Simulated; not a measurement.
# Cd_Ra in RaF2 (Fm-3m), charge 0

One charge state (0) of a substitutional impurity in RaF2 (Fm-3m), run in a cell of 48 host atoms with 1 Ra taken out and 1 Cd put in.

Method: plane-wave PAW DFT, PBEsol; relaxation and single points of a defect supercell.

## 1. Starting point

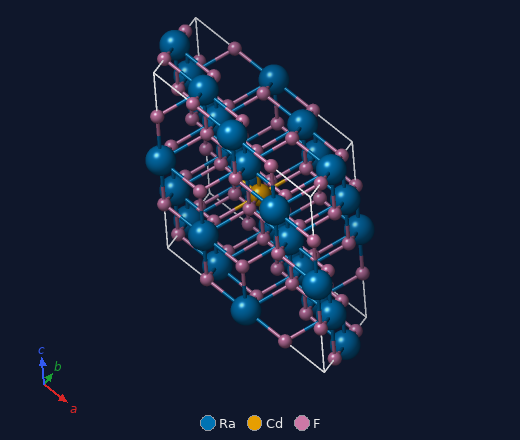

Start, viewed slightly off an axis; radium blue, cadmium orange, fluorine pink. Some periodic images of atoms are drawn too.

The cell holds 48 atoms: 15 Ra, 1 Cd and 32 F. Its edges and angles: a = 10.965 Å, b = 10.965 Å, c = 10.965 Å, α = 109.5°, β = 109.5°, γ = 109.5°. It derives from RaF2 (space group Fm-3m). Nearest the centre at fractional (0.750, 0.750, 0.500): Cd16 at 0.00 Å, F32 at 2.74 Å, F31 at 2.74 Å, F17 at 2.74 Å, F28 at 2.74 Å, F45 at 2.74 Å, F48 at 2.74 Å, F36 at 2.74 Å.

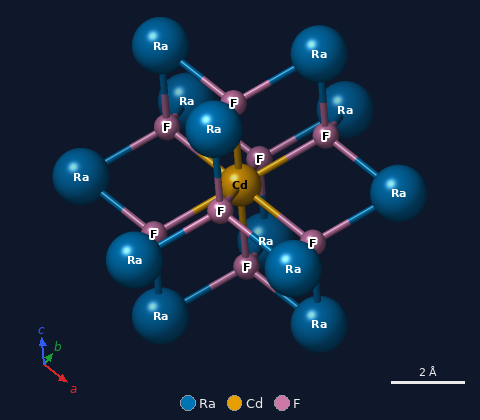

The atoms within 5 Å of the centre.

Known beforehand: the electronic dielectric constant, 2.45, and the static one, 8.44, from a response run on this crystal (DFPT, PBEsol) at that run's own cell.

The cell's shortest repeat is 11.0 Å.

## 2. Relaxation, PBEsol

The atoms start from small random displacements, which break the site symmetry. Forces are taken at one point at (¼, ¼, ¼).

q0.relax/input.yaml reads:

```yaml
crystal:
  lattice:
    - [-6.33056001, 6.33056001, 6.33056001]
    - [6.33056001, -6.33056001, 6.33056001]
    - [6.33056001, 6.33056001, -6.33056001]
  atoms:
    - { symbol: Ra, position: [0.0, 0.0, 0.0] }
    - { symbol: Ra, position: [0.0, 0.25, 0.75] }
    - { symbol: Ra, position: [0.0, 0.5, 0.5] }
    - { symbol: Ra, position: [0.0, 0.75, 0.25] }
    - { symbol: Ra, position: [0.25, 0.0, 0.75] }
    - { symbol: Ra, position: [0.25, 0.25, 0.5] }
    - { symbol: Ra, position: [0.25, 0.5, 0.25] }
    - { symbol: Ra, position: [0.25, 0.75, 0.0] }
    - { symbol: Ra, position: [0.5, 0.0, 0.5] }
    - { symbol: Ra, position: [0.5, 0.25, 0.25] }
    - { symbol: Ra, position: [0.5, 0.5, 0.0] }
    - { symbol: Ra, position: [0.5, 0.75, 0.75] }
    - { symbol: Ra, position: [0.75, 0.0, 0.25] }
    - { symbol: Ra, position: [0.75, 0.25, 0.0] }
    - { symbol: Ra, position: [0.75, 0.5, 0.75] }
    - { symbol: Ra, position: [0.75, 0.75, 0.5] }
    - { symbol: F, position: [0.0, 0.0, 0.75] }
    - { symbol: F, position: [0.0, 0.25, 0.5] }
    - { symbol: F, position: [0.0, 0.5, 0.25] }
    - { symbol: F, position: [0.0, 0.75, 0.0] }
    - { symbol: F, position: [0.25, 0.0, 0.5] }
    - { symbol: F, position: [0.25, 0.25, 0.25] }
    - { symbol: F, position: [0.25, 0.5, 0.0] }
    - { symbol: F, position: [0.25, 0.75, 0.75] }
    - { symbol: F, position: [0.5, 0.0, 0.25] }
    - { symbol: F, position: [0.5, 0.25, 0.0] }
    - { symbol: F, position: [0.5, 0.5, 0.75] }
    - { symbol: F, position: [0.5, 0.75, 0.5] }
    - { symbol: F, position: [0.75, 0.0, 0.0] }
    - { symbol: F, position: [0.75, 0.25, 0.75] }
    - { symbol: F, position: [0.75, 0.5, 0.5] }
    - { symbol: F, position: [0.75, 0.75, 0.25] }
    - { symbol: F, position: [0.0, 0.0, 0.25] }
    - { symbol: F, position: [0.0, 0.25, 0.0] }
    - { symbol: F, position: [0.0, 0.5, 0.75] }
    - { symbol: F, position: [0.0, 0.75, 0.5] }
    - { symbol: F, position: [0.25, 0.0, 0.0] }
    - { symbol: F, position: [0.25, 0.25, 0.75] }
    - { symbol: F, position: [0.25, 0.5, 0.5] }
    - { symbol: F, position: [0.25, 0.75, 0.25] }
    - { symbol: F, position: [0.5, 0.0, 0.75] }
    - { symbol: F, position: [0.5, 0.25, 0.5] }
    - { symbol: F, position: [0.5, 0.5, 0.25] }
    - { symbol: F, position: [0.5, 0.75, 0.0] }
    - { symbol: F, position: [0.75, 0.0, 0.5] }
    - { symbol: F, position: [0.75, 0.25, 0.25] }
    - { symbol: F, position: [0.75, 0.5, 0.0] }
    - { symbol: F, position: [0.75, 0.75, 0.75] }
  supercell: [1, 1, 1]
  defects: [{ substitution: { at: 15, symbol: Cd } }]
basis:
  ecutwfc: 420
  xc_grid: 2
hamiltonian:
  xc: pbesol
kpoints:
  mp_grid: { grid: [1, 1, 1], shift: [0.25, 0.25, 0.25] }
scf:
  occupations: { method: fixed }
  max_iter: 80
output:
  forces: true
  charged_corrections: { epsilon: 2.45, static_epsilon: 8.44 }
relax:
  f_tol: 0.02
  max_steps: 80
  random_displacement: { seed: 7130 }
checkpoint:
  write: "../q0.relax.run"
  compress: false
  write_wavefunctions: true
  write_every: 100000
```

Run with:

```sh
$ dft run input.yaml --threads 4 --pin off --max-ram 7536MiB --backend cpu --events-out ev --progress --plain --runs-dir out
```

Numbers of over 12 decimals in the logs are rounded to 6 here.

Log:

```text
[... repeated set-up lines and file paths are left out, and long positions are rounded to six places ...]
Warning: basis.ecutwfc = 420 eV is below the records' recommended 540 eV, and the density's cutoff is lower with it unless basis.ecutrho_ratio is high enough to keep the records' density cutoff: compare with a run at a higher cutoff
Engine: dft, aarch64-unknown-linux-gnu
Pseudopotentials: kind: paw
Pseudopotential: Ra, paw, valence charge 20, recommended cutoff 540 eV (normal), Ra.paw
Pseudopotential: Cd, paw, valence charge 20, recommended cutoff 420 eV (normal), Cd.paw
Pseudopotential: F, paw, valence charge 7, recommended cutoff 420 eV (normal), F.paw
Functional definition: PBEsol
  exchange = pbesol_x
  correlation = pbesol_c
Crystal: 48 atoms, lattice volume = 1014.814 Å³
Basis set: ecut = 420 eV, 19861 PW (Γ), exchange–correlation on 180×180×180 points (8 copies of the dense FFT grid, shifted against one another)
Bands: 327, of which v1, the nominal top of the filled ones, is band 272 counted from 1 (271 counted from 0)
Symmetry: 1 space group operations
k-points: 1
Non-local potential: Ra, projectors of the file, l = 0: 3, l = 1: 3, l = 2: 3, l = 3: 3
Non-local potential: Cd, projectors of the file, l = 0: 3, l = 1: 2, l = 2: 2, l = 3: 1
Non-local potential: F, projectors of the file, l = 0: 2, l = 1: 2, l = 2: 1
PAW form: soft (Blöchl's): semilocal exchange-correlation on the pseudo side does not see the compensation charge
PAW frozen core: Ra, regenerated for the run's functional, and the local potential with it (the file was generated under x = pbe(κ = 0.804, μ = 0.219515), c = pbe(β = 0.066725))
PAW frozen core: Cd, regenerated for the run's functional, and the local potential with it (the file was generated under x = pbe(κ = 0.804, μ = 0.219515), c = pbe(β = 0.066725))
PAW frozen core: F, regenerated for the run's functional, and the local potential with it (the file was generated under x = pbe(κ = 0.804, μ = 0.219515), c = pbe(β = 0.066725))
PAW one-centre angular grid: Ra, 590 points (default); XC on 64 Gauss nodes
PAW one-centre angular grid: Cd, 590 points (default); XC on 64 Gauss nodes
PAW one-centre angular grid: F, 110 points (default); XC on 64 Gauss nodes
Initial density: superposition of atomic densities (chi_scale 0.1, normalization cell, long waves kept (reshape's long-wave potential 0.17 eV rms))
Initial wavefunctions: pseudopotential atomic-orbital guess
Functional: x = pbesol(κ = 0.804, μ = 0.123457), c = pbesol(β = 0.046)
SCF iter   1: F=—  HF=-261798.509095 eV  |F-HF|=—  |Δ(HF+E_count)|=         —  Δρ=2.33e-1  dr2=5.27e2  ethr=3.10e-3  ⟨swp⟩=5.0  Hψ=986  notcnv=0  defer=46
preconditioner: auto → Resta (q_TF=auto, 2.459 Å⁻¹)  ε∞=3.9  [insulator: Δε(μ)=1.764 eV  Ē_g=12.823 eV  n_scr=248 (ndim 8)  ℏωp=22.0 eV  f_vac=0.045  ε∞_Penn≈3.9]
SCF iter   2: F=—  HF=-261688.079087 eV  |F-HF|=—  |Δ(HF+E_count)|=    1.10e2  Δρ=1.04e-1  dr2=7.30e1  ethr=3.10e-3  ⟨swp⟩=4.0  Hψ=743  notcnv=0  defer=52
SCF iter   3: F=—  HF=-261669.635657 eV  |F-HF|=—  |Δ(HF+E_count)|=    1.84e1  Δρ=2.75e-2  dr2=1.45e1  ethr=3.10e-3  ⟨swp⟩=2.0  Hψ=545  notcnv=0  defer=51
SCF iter   4: F=—  HF=-261664.134353 eV  |F-HF|=—  |Δ(HF+E_count)|=    5.50e0  Δρ=1.22e-2  dr2=1.74e0  ethr=2.66e-3  ⟨swp⟩=4.0  Hψ=519  notcnv=0  defer=51
SCF iter   5: F=—  HF=-261663.911455 eV  |F-HF|=—  |Δ(HF+E_count)|=   2.23e-1  Δρ=4.76e-3  dr2=1.84e-1  ethr=3.20e-4  ⟨swp⟩=4.0  Hψ=698  notcnv=0  defer=51
SCF iter   6: F=—  HF=-261663.975474 eV  |F-HF|=—  |Δ(HF+E_count)|=   6.40e-2  Δρ=3.31e-3  dr2=7.79e-2  ethr=3.39e-5  ⟨swp⟩=5.0  Hψ=464  notcnv=0  defer=53
SCF iter   7: F=—  HF=-261663.990035 eV  |F-HF|=—  |Δ(HF+E_count)|=   1.46e-2  Δρ=8.00e-4  dr2=7.52e-3  ethr=1.43e-5  ⟨swp⟩=4.0  Hψ=546  notcnv=0  defer=53
SCF iter   8: F=—  HF=-261663.998734 eV  |F-HF|=—  |Δ(HF+E_count)|=   8.70e-3  Δρ=3.79e-4  dr2=1.52e-3  ethr=1.38e-6  ⟨swp⟩=4.0  Hψ=552  notcnv=0  defer=53
SCF iter   9: F=—  HF=-261664.000710 eV  |F-HF|=—  |Δ(HF+E_count)|=   1.98e-3  Δρ=2.11e-4  dr2=3.83e-4  ethr=2.80e-7  ⟨swp⟩=3.0  Hψ=552  notcnv=0  defer=53
SCF iter  10: F=—  HF=-261664.000976 eV  |F-HF|=—  |Δ(HF+E_count)|=   2.67e-4  Δρ=6.19e-5  dr2=3.11e-5  ethr=7.03e-8  ⟨swp⟩=2.0  Hψ=508  notcnv=0  defer=53
SCF iter  11: F=-261664.001017 eV  HF=-261664.001013 eV  |F-HF|=3.82e-6  |Δ(HF+E_count)|=   3.62e-5  Δρ=1.50e-5  dr2=2.29e-6  ethr=1.84e-9  ⟨swp⟩=4.0  Hψ=978  notcnv=0
SCF 1 converged in 11 iterations: F = -261664.001017 eV  dr2 = 2.29e-6
  greatest PAW one-centre occupation: 1.000 electrons in one spin orbital (limit 2), on the Cd atom at site 15 (counted from 0), in its partial waves of l = 0
relax step   1: F+E_penalty+E_count = -261664.00101654 eV  Δ(F+E_penalty+E_count) = +0.000e0 eV  max|allowed force component| = 7.212e-1 eV/Å  Δτ_max = 0.0000 Å  (11 SCF iters, dr2 threshold 1.00e-5 eV, accepted)
[... the SCF cycles and remarks between the steps are left out from here to the last step ...]
relax step   2: F+E_penalty+E_count = -261665.08258925 eV  Δ(F+E_penalty+E_count) = -1.082e0 eV  max|allowed force component| = 3.834e-1 eV/Å  Δτ_max = 0.1950 Å  (8 SCF iters, dr2 threshold 3.25e-5 eV, accepted)
relax step   3: F+E_penalty+E_count = -261665.35307827 eV  Δ(F+E_penalty+E_count) = -2.705e-1 eV  max|allowed force component| = 8.495e-2 eV/Å  Δτ_max = 0.2000 Å  (7 SCF iters, dr2 threshold 9.19e-6 eV, accepted)
relax step   4: F+E_penalty+E_count = -261665.37517500 eV  Δ(F+E_penalty+E_count) = -2.210e-2 eV  max|allowed force component| = 6.126e-2 eV/Å  Δτ_max = 0.0929 Å  (7 SCF iters, dr2 threshold 4.51e-7 eV, accepted)
relax step   5: F+E_penalty+E_count = -261665.38361298 eV  Δ(F+E_penalty+E_count) = -8.438e-3 eV  max|allowed force component| = 4.991e-2 eV/Å  Δτ_max = 0.0307 Å  (7 SCF iters, accepted)
relax step   6: F+E_penalty+E_count = -261665.40546260 eV  Δ(F+E_penalty+E_count) = -2.185e-2 eV  max|allowed force component| = 3.488e-2 eV/Å  Δτ_max = 0.1276 Å  (7 SCF iters, dr2 threshold 1.30e-6 eV, accepted)
relax step   7: F+E_penalty+E_count = -261665.40085191 eV  Δ(F+E_penalty+E_count) = +4.611e-3 eV  max|allowed force component| = 8.136e-2 eV/Å  Δτ_max = 0.1152 Å  (7 SCF iters, dr2 threshold 5.95e-7 eV, rejected (line search))
relax step   8: F+E_penalty+E_count = -261665.40843545 eV  Δ(F+E_penalty+E_count) = -2.973e-3 eV  max|allowed force component| = 3.723e-3 eV/Å  Δτ_max = 0.0520 Å  (8 SCF iters, accepted)
relax step   9: F+E_penalty+E_count = -261665.40849163 eV  Δ(F+E_penalty+E_count) = -5.618e-5 eV  max|allowed force component| = 4.602e-3 eV/Å  Δτ_max = 0.0217 Å  (7 SCF iters, accepted)
relax step  10: F+E_penalty+E_count = -261665.40871304 eV  Δ(F+E_penalty+E_count) = -2.214e-4 eV  max|allowed force component| = 5.551e-3 eV/Å  Δτ_max = 0.0352 Å  (7 SCF iters, accepted)
SCF iter   1: F=—  HF=-261665.425739 eV  |F-HF|=—  |Δ(HF+E_count)|=         —  Δρ=2.87e-3  dr2=4.24e-2  ethr=7.52e-5  ⟨swp⟩=5.0  Hψ=685  notcnv=0  defer=53
SCF iter   2: F=—  HF=-261665.410544 eV  |F-HF|=—  |Δ(HF+E_count)|=   1.52e-2  Δρ=1.24e-3  dr2=6.80e-3  ethr=7.80e-6  ⟨swp⟩=3.0  Hψ=636  notcnv=0  defer=53
SCF iter   3: F=—  HF=-261665.409517 eV  |F-HF|=—  |Δ(HF+E_count)|=   1.03e-3  Δρ=2.86e-4  dr2=3.39e-4  ethr=1.25e-6  ⟨swp⟩=3.0  Hψ=550  notcnv=0  defer=53
SCF iter   4: F=—  HF=-261665.409652 eV  |F-HF|=—  |Δ(HF+E_count)|=   1.35e-4  Δρ=1.24e-4  dr2=5.93e-5  ethr=6.24e-8  ⟨swp⟩=2.0  Hψ=453  notcnv=0  defer=51
SCF iter   5: F=—  HF=-261665.408863 eV  |F-HF|=—  |Δ(HF+E_count)|=   7.89e-4  Δρ=4.89e-5  dr2=9.76e-6  ethr=1.09e-8  ⟨swp⟩=2.0  Hψ=451  notcnv=0  defer=51
SCF iter   6: F=—  HF=-261665.408885 eV  |F-HF|=—  |Δ(HF+E_count)|=   2.17e-5  Δρ=1.33e-5  dr2=9.73e-7  ethr=1.79e-9  ⟨swp⟩=2.0  Hψ=538  notcnv=0  defer=51
SCF iter   7: F=—  HF=-261665.408887 eV  |F-HF|=—  |Δ(HF+E_count)|=   2.44e-6  Δρ=3.74e-6  dr2=1.07e-7  ethr=1.79e-10  ⟨swp⟩=2.0  Hψ=451  notcnv=0  defer=51
SCF iter   8: F=-261665.408887 eV  HF=-261665.408887 eV  |F-HF|=2.77e-8  |Δ(HF+E_count)|=   3.85e-7  Δρ=7.12e-7  dr2=3.54e-9  ethr=1.84e-11  ⟨swp⟩=4.0  Hψ=801  notcnv=0
SCF 11 converged in 8 iterations: F = -261665.408887 eV  dr2 = 3.54e-9
relax step  11: F+E_penalty+E_count = -261665.40888743 eV  Δ(F+E_penalty+E_count) = -1.744e-4 eV  max|allowed force component| = 7.470e-3 eV/Å  Δτ_max = 0.0554 Å  (8 SCF iters, accepted)
NSCF: frozen V_eff on 1 k-points
the band table was solved once a step of the walk had ended and its energy, with any forces and stress, was formed, with the checks that follow a solve (1338 applications of the Hamiltonian). They found nothing against the state; [...]
SCF converged after 8 iterations
Free energy (F): -261665.408887 eV
Harris-Foulkes:  -261665.408887 eV  (|F-HF|=2.77e-8)
Internal energy: -261665.408887 eV  (E = F + TS)
E sigma→0 (E₀):  -261665.408887 eV
Fermi energy:    4.724038 eV
--- Per-component energies (eV) ---
  E_band       = -9542.681795
  E_kinetic    = 12002.047926
  E_local      = -66499.014173  (includes V_loc(G=0)·N_el)
  E_nonlocal   = 9726.435764
  E_hartree    = 25319.298244
  E_xc         = -11626.243688
  E_vxc        = -6433.793170  (∫ρ·V_xc dr)
  E_paw        = -179107.197731  (= ΣΔE_a)
  E_vpaw       = -8978.030422  (= ΣTr[D̂ρ^β])
  E_aug_tail   = 1.077600  (compensation charges beyond the density's cutoff)
  E_ewald      = -51486.786171
  E_core_change = 4.973341  (= ΣΔE_core)
  E_smearing   = -0.000000  (= −TS)
  E_closure    = 0.000000  (closes the sum)
  Σ components = -261665.408887   (vs F -261665.408887, Δ=0.00e0)
--- Forces (eV/Å), atoms counted from 1 ---
  atom   1  Ra    -0.00130773    -0.00089558     0.00119967
  atom   2  Ra    -0.00078911     0.00430433    -0.00290755
  [... 10 atoms left out ...]
  atom  13  Ra    -0.00364361    -0.00281447     0.00053990
  [... 2 atoms left out ...]
  atom  16  Cd     0.00301234     0.00003389    -0.00057493
  atom  17  F      0.00663597     0.00589384     0.00726381
  [... 10 atoms left out ...]
  atom  28  F      0.00382236    -0.00567763    -0.00561816
  [... 2 atoms left out ...]
  atom  31  F     -0.00746973     0.00438699    -0.00633707
  atom  32  F     -0.00578254    -0.00404776     0.00343028
  [... 3 atoms left out ...]
  atom  36  F      0.00420013    -0.00421233    -0.00575521
  [... 6 atoms left out ...]
  atom  43  F      0.00119693     0.00058106     0.00358151
  [... 1 atom left out ...]
  atom  45  F     -0.00206363     0.00029318    -0.00325194
  [... 2 atoms left out ...]
  atom  48  F     -0.00167393    -0.00025029     0.00165452
  max |Σ_I F_I| component: 4.31e-5 eV/Å
--- Band table (eV) ---
  k-point 0: bands = ["-93.5931", "-54.7286", "-54.7202", "-54.7064", [... 319 left out ...] "15.1123", "15.1648", "15.1847", "15.1990"]
--- Relaxed structure (11 steps of the walk, 10 accepted, 0 SCFs on fresh bases) ---
  F+E_penalty+E_count = -261665.40888743 eV   max|allowed force component| = 7.470e-3 eV/Å
  atoms:
    - { symbol: Ra, position: [-0.004075, -0.004894, -0.005257] }
    - { symbol: Ra, position: [-0.003360, 0.245894, 0.746409] }
    [... 10 atoms left out ...]
    - { symbol: Ra, position: [0.750292, -0.001425, 0.255730] }
    [... 2 atoms left out ...]
    - { symbol: Cd, position: [0.757032, 0.748939, 0.508803] }
    - { symbol: F, position: [-0.037123, -0.036115, 0.712141] }
    [... 10 atoms left out ...]
    - { symbol: F, position: [0.544561, 0.749774, 0.498161] }
    [... 2 atoms left out ...]
    - { symbol: F, position: [0.748737, 0.534650, 0.498008] }
    - { symbol: F, position: [0.748833, 0.749786, 0.297314] }
    [... 3 atoms left out ...]
    - { symbol: F, position: [-0.001333, 0.749379, 0.502751] }
    [... 6 atoms left out ...]
    - { symbol: F, position: [0.487582, 0.485183, 0.237921] }
    [... 1 atom left out ...]
    - { symbol: F, position: [0.751817, 0.015243, 0.502077] }
    [... 2 atoms left out ...]
    - { symbol: F, position: [0.752473, 0.749337, 0.743468] }
```

Elapsed: 2.4 min, on 4 threads of Arm Neoverse V2, shared host; peak memory 3 GiB.

Relaxation path:

| step | energy less that of the first step (eV) | largest force component (eV/Å) |
| --- | --- | --- |
| 1 | 0.0000 | 0.7212 |
| 2 | -1.0816 | 0.3834 |
| 3 | -1.3521 | 0.0850 |
| 4 | -1.3742 | 0.0613 |
| 5 | -1.3826 | 0.0499 |
| 6 | -1.4044 | 0.0349 |
| 7 | -1.3998 | 0.0814 |
| 8 | -1.4074 | 0.0037 |
| 9 | -1.4075 | 0.0046 |
| 10 | -1.4077 | 0.0056 |
| 11 | -1.4079 | 0.0075 |

Relaxation step 7 was tried and not accepted.

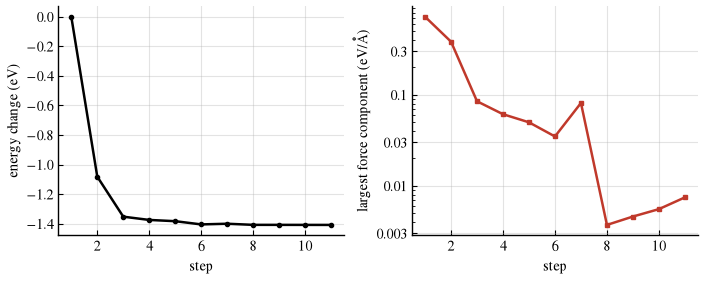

Energy and largest force along the relaxation.

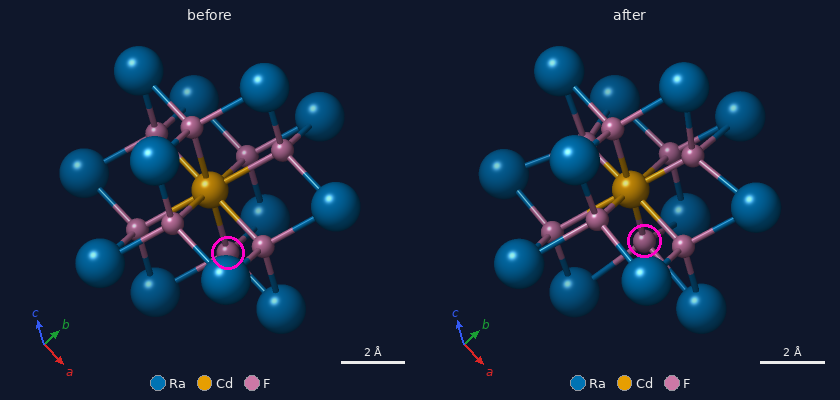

Before and after: the atoms that start within 5 Å of the centre. F32, which moves most, is ringed if it is among them.

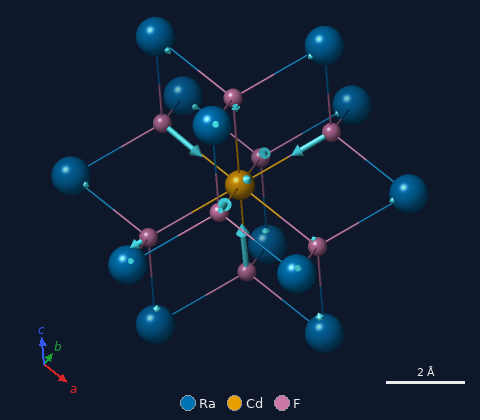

Displacements in the relaxation from the typed sites near the centre, exaggerated, the mean shift taken out; the longest in the cell stands for 0.52 Å.

The atoms that moved most (Å, from the sites as typed, ahead of the random displacement, the mean shift of all atoms taken out):

| atom | dx | dy | dz | length |
| --- | --- | --- | --- | --- |
| F32 | 0.310 | 0.287 | -0.306 | 0.521 |
| F28 | -0.291 | 0.265 | 0.294 | 0.491 |
| F17 | -0.229 | -0.253 | -0.222 | 0.407 |
| F31 | 0.219 | -0.247 | 0.226 | 0.400 |
| F45 | 0.102 | -0.079 | 0.097 | 0.161 |
| F43 | -0.088 | -0.068 | -0.094 | 0.145 |
| Cd16 | 0.009 | 0.100 | -0.016 | 0.102 |
| F48 | -0.057 | -0.028 | 0.055 | 0.084 |

The largest force component ends at 0.0075 eV/Å, within the tolerance of 0.02 eV/Å. The energy fell by 1.41 eV, counted from the randomly displaced start.

Neighbours of Cd16 at the end:

| atom | distance (Å) |
| --- | --- |
| F31 | 2.282 |
| F17 | 2.284 |
| F32 | 2.294 |
| F28 | 2.297 |
| F48 | 2.589 |
| F36 | 2.671 |
| F43 | 2.940 |
| F45 | 2.964 |

(Part 1 of 2 ends here.)

[Logs are printed without paths, hosts, clocks, repeated set-up lines and the standing remarks that a program may print on its own settings, such as how far it seeks lower states.]

[Hosts, paths, dates, database ids (printed as entryN), source tags and the programs' standing remarks are cut or masked in the printed files.]

[A defect's name tells the site on which it was built; relaxed atoms can leave that site.]

[For some hosts the program warned that the k-mesh of the response run may be too coarse for force constants and the static dielectric constant; such warnings are not shown here.]
